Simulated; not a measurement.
# Complex band structure of Cs₂S

Cs₂S, hexagonal, space group P6₃/mmc (No. 194); a = 5.847 Å and c = 8.223 Å. The states were computed for this cell by PBE. Shown are waves along the normal of the (001) plane, without any component across it: on the right those that travel, on the left how fast the others decay. Energies count from the highest filled level.

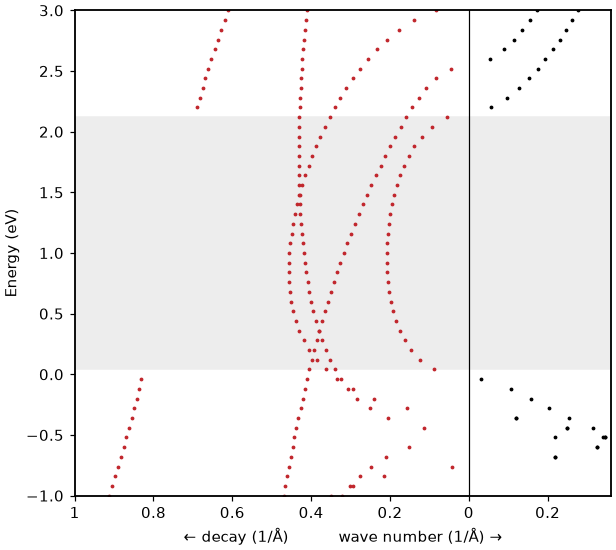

In the shaded range no wave travels along this direction; there every state dies off. The slowest one falls off by a factor e over 4.8 Å where it decays the fastest, 1.0 eV above the lower edge of that range. The chance to tunnel goes with the square of the amplitude: a layer 2.0 nm thick passes of the order of exp(−2 × 0.21 × 20) = 0.0002 of the waves at that energy. PBE makes the gap too small as a rule, and with it the decay. The run says nothing on whether this crystal structure is the stable one.

Measured cost: 2.8 min on 2 threads of Arm Neoverse N1, shared host (SCF and transmission, PBE, Cs2S, 6 atoms, k-mesh 5×5×3, cutoff 420 eV).
